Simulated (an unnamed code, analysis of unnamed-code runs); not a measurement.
## Where V_O (site 2) puts its levels in the gap of TiAl2O5 (Cmcm)

Wanted: the transition levels of a vacancy in TiAl2O5 (Cmcm), from a cell of 96 host atoms with 1 O taken out.

Main program and level: unnamed code; place-levels on PBEsol runs: charge-transition levels and formation energies with image-charge correction and potential alignment at the atomic sites.

## (1) Set-up

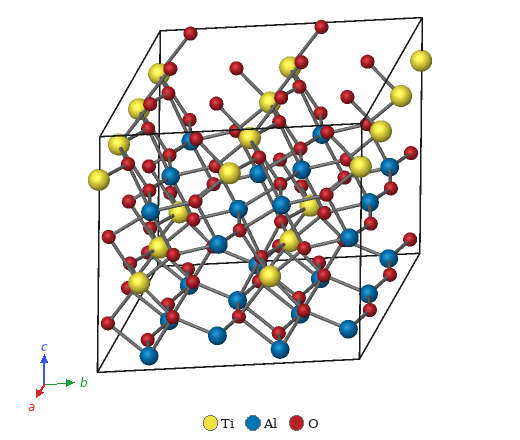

The starting structure, seen slightly off an axis (titanium yellow, aluminium blue, oxygen red). Bonds to atoms that aren't drawn are left out. Some periodic images of atoms are drawn too.

The cell holds 95 atoms: 12 Ti, 24 Al and 59 O. Cell: a = 10.812 Å, b = 10.030 Å, c = 9.641 Å, α = 90.0°, β = 90.0°, γ = 111.1°. It derives from TiAl2O5 (space group Cmcm). Nearest the centre at fractional (0.396, 0.688, 0.433): Al22 at 1.86 Å, Al54 at 1.86 Å, Al53 at 2.00 Å, Ti49 at 2.13 Å, O25 at 2.50 Å, O57 at 2.50 Å, O62 at 2.55 Å, O29 at 2.56 Å.

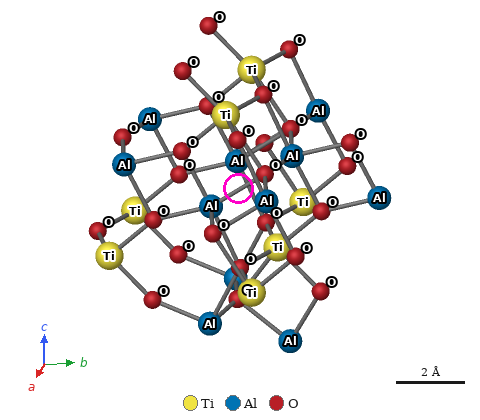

The atoms within 5 Å of the centre. A ring marks the centre wherever it is empty.

Screening for the image-charge correction: ε∞ = (4.04, 4.01, 4.42), ε0 = (10.47, 9.50, 23.16), from a response run on this crystal (DFPT, PBEsol) at that run's own cell.

The cell's shortest repeat is 9.6 Å.

## (2) Charge states

A transition level is the Fermi level at which two charge states cost the same, so each charge needs its own total energy, at its own relaxed structure.

Each atom starts 0.03 Å or so off its site in a random direction. Forces are taken at the zone centre alone. The cell holds 1 electron fewer than the neutral one, with a uniform background that keeps it neutral on the whole. The electron count is odd, so at least one spin is unpaired; this run locks the moment at 1 μB.

The sampling was tested on the host first: at the k-points planned (1x1x1 Gamma-centred) its energy lies 0.001 eV an atom from the dense-mesh value, under the bound of 0.02 eV set for this test; that bounds the host's error, not the defect's.

One state's input; the others differ in charge, spin, start and seed, and in occupations where the table says so.

Contents of qp1_M1.relax_smeared/input.yaml:

```yaml
crystal:
  lattice:
    - [-3.60384442, 0.0, 0.0]
    - [1.80192221, -4.68023233, 0.0]
    - [0.0, 0.0, 9.64149422]
  atoms:
    - { symbol: Ti, position: [0.31511455, 0.6302291, 0.25] }
    - { symbol: Ti, position: [0.68488545, 0.3697709, 0.75] }
    - { symbol: Al, position: [0.3592375, 0.71847499, 0.94385021] }
    - { symbol: Al, position: [0.6407625, 0.28152501, 0.05614979] }
    - { symbol: Al, position: [0.3592375, 0.71847499, 0.55614979] }
    - { symbol: Al, position: [0.6407625, 0.28152501, 0.44385021] }
    - { symbol: O, position: [0.18764941, 0.37529883, 0.06674334] }
    - { symbol: O, position: [0.81235059, 0.62470117, 0.93325666] }
    - { symbol: O, position: [0.81235059, 0.62470117, 0.56674334] }
    - { symbol: O, position: [0.18764941, 0.37529883, 0.43325666] }
    - { symbol: O, position: [0.4553213, 0.91064261, 0.11760341] }
    - { symbol: O, position: [0.5446787, 0.08935739, 0.88239659] }
    - { symbol: O, position: [0.7357844, 0.47156881, 0.25] }
    - { symbol: O, position: [0.2642156, 0.52843119, 0.75] }
    - { symbol: O, position: [0.4553213, 0.91064261, 0.38239659] }
    - { symbol: O, position: [0.5446787, 0.08935739, 0.61760341] }
  supercell: [3, 2, 1]
  defects: [{ vacancy: 57 }]
total_charge: 1
basis:
  ecutwfc: 420
  xc_grid: 2
hamiltonian:
  xc: pbesol
kpoints:
  mp_grid: { grid: [1, 1, 1] }
magnetization:
  spin_polarized: true
  initial_magnetization: 1
  spin_locking: { lock_magnetization: hard }
scf:
  occupations: { method: fermi_dirac, width: 0.01 }
  max_iter: 80
output:
  forces: true
  charged_corrections: { epsilon: [4.04, 4.01, 4.42], static_epsilon: [10.47, 9.5, 23.16] }
relax:
  f_tol: 0.01
  max_steps: 80
  random_displacement: { amplitude: 0.03, seed: 7 }
checkpoint:
  write: "../qp1_M1.relax_smeared.run"
  compress: false
  write_wavefunctions: true
  write_every: 100000
```

On the command line:

```
> dft run input.yaml --threads 4 --pin off --max-ram 7536MiB --backend cpu --events-out ev --progress --plain --runs-dir out
```

The run of this state that the levels use, under PBEsol:

Contents of qp1_M1.point/input.yaml:

```yaml
crystal:
  checkpoint: "../qp1_M1.relax_smeared.run"
  host: checkpoint
total_charge: 1
basis:
  ecutwfc: 420
  xc_grid: 2
hamiltonian:
  xc: pbesol
kpoints:
  mp_grid: { grid: [1, 1, 1] }
magnetization:
  spin_polarized: true
  initial_magnetization: 1
  spin_locking: { lock_magnetization: hard }
scf:
  occupations: { method: fermi_dirac, width: 0.01 }
  max_iter: 80
output:
  forces: true
  eigenvalues: true
  charged_corrections:
    epsilon: [4.04, 4.01, 4.42]
    static_epsilon: [10.47, 9.5, 23.16]
    defect_position: [0.395883, 0.687649, 0.433257]
  eigenstates: { localisation: true }
  populations: true
  efg: {}
checkpoint:
  read: "../qp1_M1.relax_smeared.run"
  write: "../qp1_M1.point.run"
  compress: false
  write_wavefunctions: false
  write_every: 100000
```

Relaxations under PBEsol at the zone centre alone; times on 4 threads of Intel Xeon Platinum 8488C (Sapphire Rapids), shared host:

```tsv
charge	moment (μB)	occupations	outcome	steps	largest displacement against the far atoms (Å)	time
+1	1	fermi-dirac	converged	6	0.16	1.8 min
0	0	fermi-dirac	converged	7	0.07	64 s
0	2	fermi-dirac	converged	6	0.16	2.4 min
```

Single points under PBEsol at the zone centre alone; times on 4 threads of Intel Xeon Platinum 8488C (Sapphire Rapids), shared host:

```tsv
charge	moment (μB)	occupations	outcome	time
+1	1	fermi-dirac	converged	25 s
0	0	fermi-dirac	converged	8.2 s
0	2	fermi-dirac	converged	27 s
```

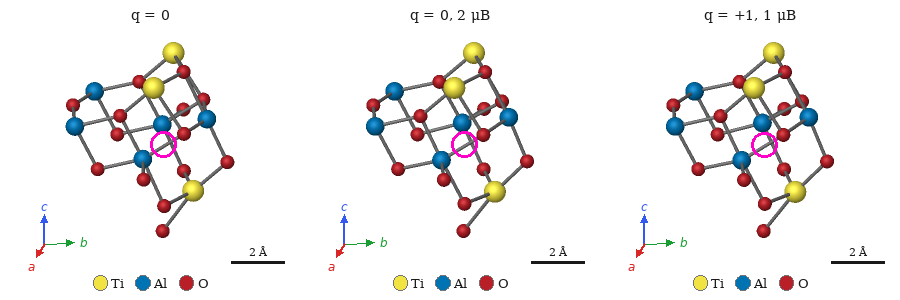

The structures near the centre after relaxation with PBEsol, by charge. A ring marks the centre wherever it is empty.

Distances (Å) from the ideal centre to the nearest atoms after relaxation with PBEsol:

```tsv
charge	moment (μB)	1.	2.	3.	4.	5.	6.
0	0	Al 1.82	Al 1.82	Al 2.07	Ti 2.12	O 2.45	O 2.46
0	2	Al 1.96	Al 1.97	Al 2.16	Ti 2.18	O 2.36	O 2.37
+1	1	Al 1.96	Al 1.97	Al 2.16	Ti 2.19	O 2.36	O 2.37
```

## (3) place-levels, PBEsol

A charged cell interacts with its images and the background, and its potential has another zero than the host's. place-levels removes the first by a point-charge model, screened by the static dielectric constant since the ions have relaxed around the charge, and the second by comparing potentials at atoms far from the defect.

The host is a run of the defect-free crystal in the same cutoffs, grids and k-points, so that basis and sampling errors cancel in part in the differences. The host is run in a cell of 16 atoms on a matching mesh. Its band edges are searched through the zone by a band path, so the gap is smaller than, or equal to, that on the mesh. Chemical potentials are energies per atom of O (O2 molecule), run with the same functional and cutoff.

Contents of levels.point.yaml:

```yaml
host:
  run: host.point.run
states: [qp1_M1.point.run, q0.point.run, q0_M2.point.run]
geometry_from:
  qp1_M1.point.run: qp1_M1.relax_smeared.run
  q0.point.run: q0.relax_smeared.run
  q0_M2.point.run: q0_M2.relax_smeared.run
  host.point.run: host.relax.run
chemical_potentials:
  O:
    energy: -558.282649
    dataset: "<sha256 of the dataset>"
epsilon: [4.04, 4.01, 4.42]
static_epsilon: [10.47, 9.5, 23.16]
vertical:
  - { from: qp1_M1.point.run, to: qp1_M1.point_neutral.run }
```

On the command line:

```
> dft place-levels levels.point.yaml -- --threads 4 --pin off --max-ram 7536MiB
```

Numbers of over 12 decimals in the logs are rounded to 6 here.

Output:

```text
[... repeated set-up lines and file paths are left out, and long positions are rounded to six places ...]
(+1/0) 2.740 eV above the valence edge, 0.284 eV under the conduction edge
formation energy of charge +1: +3.583 eV with the Fermi level at the valence edge
formation energy of charge 0: +6.322 eV with the Fermi level at the valence edge
vertical +1 to 0: no energy, since no alignment is typed
  the change from vertical[0].from (qp1_M1.point.run) to vertical[0].to (qp1_M1.point_neutral.run): by its spins about the atoms it stands at 0.428 0.757 0.357, with an rms radius of about 3.3 Å (2.0 1.7 2.0 Å across the planes of the cell's vectors); [...]
  edges by pbesol, gap 3.024 eV; the host is sampled to repeats of 9.64 Å
  the defect's cells are sampled to repeats of 9.64 Å, like sampling
  charge +1: -75514.1565 eV with its correction of +0.052 eV, at epsilon [10.47, 9.5, 23.16], aligned at sites: -0.0928 eV, mean over 55 atomic sites at or beyond 4.82 Å from the defect at [0.3959, 0.6876, 0.4333], with +0.005236 for the charge's moments and [...]
  charge 0: +0.000 eV for its dipole among its images, +0.000 omitted
  charge 0: states[2] (q0_M2.point.run) stands 0.182 eV higher, with a moment of 2.00 μB against 0.00
  of states[0] (qp1_M1.point.run): it parts from the run at its places by a charge that spreads by about 2 Å along one vector (1.7 Å or more is wide), by the spins about the atoms, where the cell does not tell a trapped carrier from a band state. [...]
  of states[1] (q0.point.run): its only k-point is the zone centre, where a defect's energies can be off by tenths of an eV or more: see "From the zone centre to a mesh" in the quickstart
  of states[2] (q0_M2.point.run): its only k-point is the zone centre, where a defect's energies can be off by tenths of an eV or more: see "From the zone centre to a mesh" in the quickstart; stability_check_not_made
  of vertical[0].from (qp1_M1.point.run): its only k-point is the zone centre, where a defect's energies can be off by tenths of an eV or more: see "From the zone centre to a mesh" in the quickstart; stability_check_not_made; [...]
  vertical[0].to (qp1_M1.point_neutral.run): levels filled in part (TS 0.017 eV): its energy is of no whole electron's
  of vertical[0].to (qp1_M1.point_neutral.run): its only k-point is the zone centre, where a defect's energies can be off by tenths of an eV or more: see "From the zone centre to a mesh" in the quickstart
```

It took 0.37 s on 4 threads of Intel Xeon Platinum 8488C (Sapphire Rapids), shared host.

Levels between the charges placed, in eV above the valence top:

```tsv
	gap (eV)	(+1/0)
PBEsol	3.02	2.74
```

Corrections by state:

```tsv
charge	moment (μB)	image terms and alignment (eV)	band filling (eV)	ε used	over the lowest of its charge, as the program ranks them, band filling apart (eV)
+1	1.0	0.052	-	principal values (9.50, 10.47, 23.16)	0.000
0	0.0	0.000	-	-	0.000
0	2.0	0.000	-	-	0.182
```

The charged structures listed were also run neutral, and place-levels reads from each pair, by the potential or the spins, how wide the charge is by which they differ; that can be the carrier of either run.

```tsv
charge	rms radius (Å)	spread where it is widest against the cell (Å)	wide from (Å)	reading
+1	3.3	1.98	1.67	wide
```

The neutral runs of these pairs need not share the spin of the lowest neutral state, and very wide values only mean spread over the cell.

From the program's caveats on the states, each cut to its opening words:

- charge +1 (1 μB): it parts from the run at its places by a charge that spreads by about 2 Å along one vector (1.7 Å or more is wide), by the spins about the atoms, where the [...]
- charge +1 (1 μB), 0, 0 (2 μB): its only k-point is the zone centre, where a defect's energies can be off by tenths of an eV or more
- charge +1 (1 μB), 0 (2 μB): flagged: stability check not made

Chemical potentials of the elements' reference phases, run alike. Formation energy by charge state (elemental references; gap 3.02 eV):

```tsv
charge	at valence top (eV)	at conduction bottom (eV)	correction included (eV)
+1	3.58	6.61	0.05
0	6.32	6.32	0.00
```

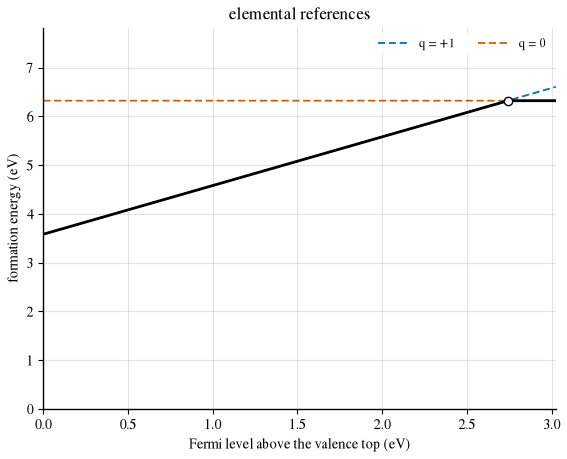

Formation energy against Fermi level; the thick line follows the lowest charge state and circles mark the transition levels.

## (4) Results

```yaml
gap_of_the_host: 3.02 eV (PBEsol)
level_plus_1_over_0: 2.74 eV above the valence top
lowest_of_the_charges_placed_just_above_the_valence_top_0p02_ev: +1
lowest_of_the_charges_placed_just_below_the_conduction_bottom_0p02_ev: 0
lowest_formation_energy_at_mid_gap_of_the_charges_run_elemental_references: 5.09 eV
```

What this shows: Of the charges placed (0 and +1), the lowest changes at 2.74 eV (+1/0) above the valence top, in a gap of 3.02 eV. Charges above +1 and below 0 were not placed, so these runs say nothing of levels that involve them. States placed: +1 at 1 μB; 0 at 0 μB and 2 μB. Other spin states or structures, where not listed, weren't placed. Limits: sampling at the zone centre alone can move energies of charged and open-shell states by tenths of an eV or more in cells of this size; PBEsol makes the gap too small and tends to spread out bound carriers; where a gas molecule sets a chemical potential or the host's formation energy, its binding is uncorrected.

[Logs are printed without paths, hosts, clocks, repeated set-up lines and the standing remarks that a program may print on its own settings, such as how far it seeks lower states.]

[Hosts, paths, dates, database ids (printed as entryN), source tags and the programs' standing remarks are cut or masked in the printed files.]

[Where a table of states has a column of steps, it counts the stored structures, which are thinned; the runs took as many ionic steps or more.]

[A defect's name tells the site on which it was built; relaxed atoms can leave that site.]

[For some hosts the program warned that the k-mesh of the response run may be too coarse for force constants and the static dielectric constant; such warnings are not shown here.]
